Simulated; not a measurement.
# TlBr (Pm-3m): phonons and vibrational spectra, part 3 of 3

Aim: the vibrations of TlBr (Pm-3m), their spectra, and whether the structure is stable.

DFT PBE, scalar-relativistic, plane waves, PAW; PAW set soft_1.

So far, highest frequency on the path or at a solved wavevector (cm⁻¹): step 7 (the dispersion) 99.6. Also lowest frequency on the path (cm⁻¹): step 7 -9.32. The relaxed cell has a = 4.052 Å (conventional setting).

**8. The same by displaced supercells**

Finite displacements in a 2×2×2 supercell give force constants from forces alone. They are exact at the wavevectors that the supercell holds, where they check the linear-response result.

Contents of input.yaml:

```yaml
crystal:
  lattice:
    - [4.0524832478, 0.0, 0.0]
    - [0.0, 4.0524832478, 0.0]
    - [0.0, 0.0, 4.0524832478]
  atoms:
    - { symbol: Tl, position: [0.0, 0.0, 0.0] }
    - { symbol: Br, position: [0.5, 0.5, 0.5] }
kpoints:
  mp_grid: { grid: [12, 12, 12] }
hamiltonian:
  xc: pbe
  pseudopotentials: { kind: paw, paw: { folder: soft_1 } }
scf:
  occupations: { method: fixed }
output:
  eigenvalues: true
phonons:
  method: fd
  supercell: [2, 2, 2]
  temperatures: { t_max: 1000, t_step: 50 }
  qpath:
    path:
      - [[0.0, 0.0, 0.0], [0.0, 0.5, 0.0], [0.5, 0.5, 0.0], [0.0, 0.0, 0.0], [0.5, 0.5, 0.5], [0.0, 0.5, 0.0]]
      - [[0.5, 0.5, 0.5], [0.5, 0.5, 0.0]]
    npoints: 10
  non_analytic_term:
    high_frequency_dielectric_tensor: [[5.6939, 0.0, 0.0], [0.0, 5.6939, 0.0], [0.0, 0.0, 5.6939]]
    born_effective_charges:
      - { species: Tl, tensor: [[2.0557, 0.0, 0.0], [0.0, 2.0557, 0.0], [0.0, 0.0, 2.0557]] }
      - { species: Br, tensor: [[-2.0557, 0.0, 0.0], [0.0, -2.0557, 0.0], [0.0, 0.0, -2.0557]] }
    source: "zone-centre run at this cell"
```

Command:

```console
$ dft run input.yaml --threads 4 --pin off --max-ram 10240MiB --backend cpu --events-out ev --progress --plain --runs-dir out
```

Numbers of over 12 decimals in the logs are rounded to 6 here.

The program printed:

```text
[...]
Crystal: 16 atoms, lattice volume = 532.419 Å³
Basis set: ecut = 420 eV, 10395 PW (Γ), exchange–correlation on 120×120×120 points (8 copies of the dense FFT grid, shifted against one another)
Bands: 96, of which v1, the nominal top of the filled ones, is band 80 counted from 1 (79 counted from 0)
Symmetry: 384 space group operations
k-points: 20 of 216
[...]
SCF iter   1: F=—  HF=-113849.542381 eV  |F-HF|=—  |Δ(HF+E_count)|=         —  Δρ=2.58e-8  dr2=3.28e-12  ethr=1.00e-12  ⟨swp⟩=3.0  Hψ=4936  notcnv=0
[...]
SCF iter   2: F=-113849.542381 eV  HF=-113849.542381 eV  |F-HF|=1.46e-11  |Δ(HF+E_count)|=    0.00e0  Δρ=1.51e-8  dr2=9.99e-13  ethr=1.00e-12  ⟨swp⟩=3.0  Hψ=4530  notcnv=0
SCF 1 converged in 2 iterations: F = -113849.542381 eV  dr2 = 9.99e-13
[...]
Symmetry: 6 space group operations
k-points: 32 of 216 (time reversal used)
[...]
SCF iter   7: F=-113849.542379 eV  HF=-113849.542379 eV  |F-HF|=1.46e-11  |Δ(HF+E_count)|=    0.00e0  Δρ=7.38e-9  dr2=2.54e-13  ethr=1.00e-12  ⟨swp⟩=5.3  Hψ=13467  notcnv=0
SCF 2 converged in 7 iterations: F = -113849.542379 eV  dr2 = 2.54e-13
[...]
SCF iter   6: F=-113849.542378 eV  HF=-113849.542378 eV  |F-HF|=2.91e-11  |Δ(HF+E_count)|=  2.91e-11  Δρ=2.16e-8  dr2=2.78e-12  ethr=1.00e-12  ⟨swp⟩=6.0  Hψ=13986  notcnv=0
SCF 3 converged in 6 iterations: F = -113849.542378 eV  dr2 = 2.78e-12
[...]
SCF converged after 2 iterations
Free energy (F): -113849.542381 eV
[...]
Internal energy: -113849.542381 eV  (E = F + TS)
E sigma→0 (E₀):  -113849.542381 eV
Fermi energy:    4.531813 eV
[...]
--- Band table (eV; the first three rows and the last of 20) ---
  k-point 0: bands = [... 76 lower, 3.9885, 4.5318, 4.5318, 4.5318, 6.5312, 6.5312, 6.5312, 6.8895, ... 12 higher]
  k-point 1: bands = [... 76 lower, 3.9826, 4.3589, 4.4097, 4.4097, 6.7719, 6.7719, 6.8534, 7.0472, ... 12 higher]
  k-point 2: bands = [... 76 lower, 3.9667, 4.0374, 4.0589, 4.0589, 7.3210, 7.3210, 7.4701, 7.4701, ... 12 higher]
  k-point 19: bands = [... 76 lower, 4.0414, 4.0414, 4.0414, 4.0414, 9.0254, 9.0254, 9.0254, 9.0254, ... 12 higher]
--- Phonons: 2 displaced members + reference (amplitude 0.0025 Å, Σ member SCF iterations 13) ---
  symmetry images taken by strict's conditions (phonons.symmetry_images: auto; settled by no image being taken that strict refuses)
  ASR residual: 1.965e-4 → 0.000e0 eV/Å²; symmetrization residual: 1.650e-5 eV/Å²
  largest component of a force at the reference: 2.9e-28 eV/Å
  ASR residual per site (eV/Å²): 1.96e-4 1.96e-4
  Γ frequencies (cm⁻¹): 0.00 0.00 0.00 17.66 17.66 17.66
[...]
```

Wall time 79 s (4 threads of Arm Neoverse V1, shared host); peak memory 2.2 GiB.

This step gave:

```yaml
atoms_in_the_supercell: 16
sum_rule_residual_before_enforcement: 1.96e-4 eV/Å²
lowest_frequency_on_the_path: -9.307 cm⁻¹
highest_frequency_on_the_path_or_at_a_solved_wavevector: 99.3 cm⁻¹
highest_optical_mode_at_the_zone_centre_no_lo_to_term: 17.66 cm⁻¹
lowest_optical_zone_centre_mode: 17.66 cm⁻¹
```

Interpolated from a 2×2×2 supercell, rough between the solved points, with the LO-TO term (at Γ the limit along the path; where Γ stands inside the path, tables give the limit on arrival). Phonon branches along the path, in cm⁻¹:

| point | branch 1 | branch 2 | branch 3 | branch 4 | branch 5 | branch 6 |
| --- | --- | --- | --- | --- | --- | --- |
| Γ | 0 | 0 | 0 | 18 | 18 | 99 |
| X | 9 | 9 | 42 | 42 | 60 | 98 |
| M | -9 | 24 | 36 | 36 | 57 | 57 |
| Γ | 0 | 0 | 0 | 18 | 18 | 99 |
| R | 36 | 36 | 36 | 79 | 79 | 79 |
| X | 9 | 9 | 42 | 42 | 60 | 98 |
| jump to R | 36 | 36 | 36 | 79 | 79 | 79 |
| M | -9 | 24 | 36 | 36 | 57 | 57 |

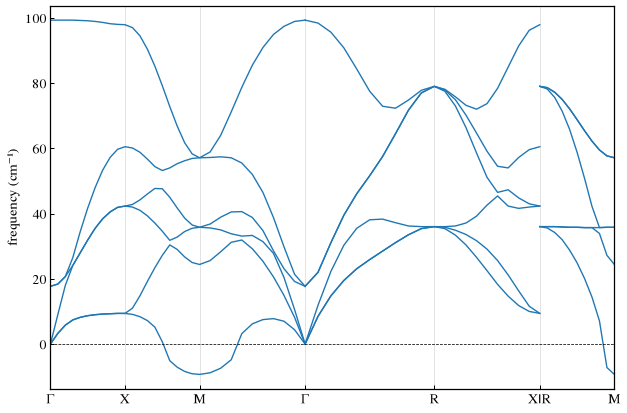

Phonon branches along the path.

The phonon density of states has structure finer than the step of the table below, so its rows give means over 5 cm⁻¹, whole bins alone (the curve runs from -9.5 to 99.5 cm⁻¹). Peaks (cm⁻¹: height): 9.5: 0.0968, 39.5: 0.176, 53.5: 0.108, 72.5: 0.0741.

Tetrahedra on a 16×16×16 mesh, mean over bins of 1 cm-1. Interpolated from a 2×2×2 supercell, rough between the solved points. Table of phonon density of states by wavenumber; means over each step:

```
wavenumber (cm⁻¹)  phonon density of states (1/cm⁻¹/cell)
               -5                                 0.00662
                0                                 0.00745
                5                                  0.0205
               10                                  0.0749
               15                                  0.0570
               20                                  0.0576
               25                                  0.0677
               30                                  0.0986
               35                                   0.140
               40                                   0.153
               45                                  0.0956
               50                                  0.0465
               55                                  0.0899
               60                                  0.0488
               65                                  0.0339
               70                                  0.0499
               75                                  0.0457
               80                                  0.0258
               85                                  0.0240
               90                                  0.0244
               95                                  0.0260
```

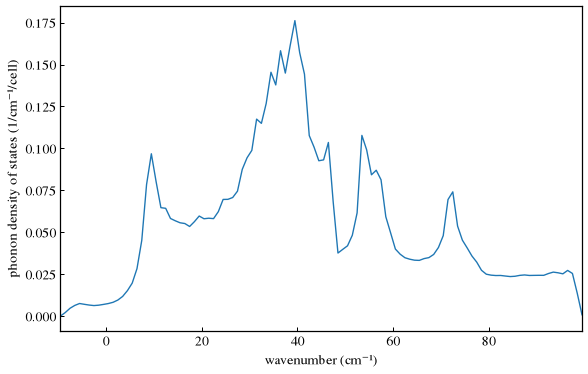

Phonon density of states, plotted against wavenumber.

At Γ the two methods differ by at most 0.0 cm⁻¹.

**9. Results**

```json
{
 "space group after relaxation (within 0.01 Å)": "Pm-3m",
 "volume per atom": "33.3 Å³",
 "gap on the k-mesh": "2.00 eV",
 "highest optical mode at the zone centre (no LO-TO term)": "17.6 cm⁻¹",
 "top of the zone-centre spectrum with the field": "99.3 cm⁻¹",
 "lowest optical zone-centre mode": "17.6 cm⁻¹",
 "mean high-frequency dielectric constant": "5.69",
 "mean static dielectric constant": "181",
 "largest Born charge (third of the trace)": "2.06 e",
 "lowest mode on the q mesh (acoustic modes at Γ apart)": "-9.3 cm⁻¹",
 "highest frequency on the path or at a solved wavevector": "99.6 cm⁻¹",
 "imaginary modes on the 4×4×4 q mesh": "one or more, weakly"
}
```

**Reading.** No mode is clearly imaginary at the 10 irreducible wavevectors solved, but the lowest, 9.3i cm⁻¹, is too near zero to call. Without the field, the optical modes at Γ form one degenerate level at 18 cm⁻¹. The highest mode in this list at Γ, 17.6 cm⁻¹, is mostly motion of Br (72 % of the kinetic energy). With the macroscopic field of the longitudinal modes the top of the zone-centre spectrum lies at 99 cm⁻¹, against 18 cm⁻¹ without it. Lattice motion raises the mean dielectric constant from 5.694 to 180.6. The strongest infrared line is at 18 cm⁻¹. Finite displacements and linear response differ by 0.0 cm⁻¹ in the highest zone-centre mode. Spin-orbit coupling is left out, which can matter for the heavy elements here. These are harmonic frequencies at zero temperature: anharmonic shifts, linewidths and thermal expansion are left out.

[Logs are printed without paths, hosts, clocks, repeated set-up lines and the standing remarks that a program may print on its own settings, such as how far it seeks lower states.]

[Hosts, paths, dates, database ids (printed as entryN), source tags and the programs' standing remarks are cut or masked in the printed files.]
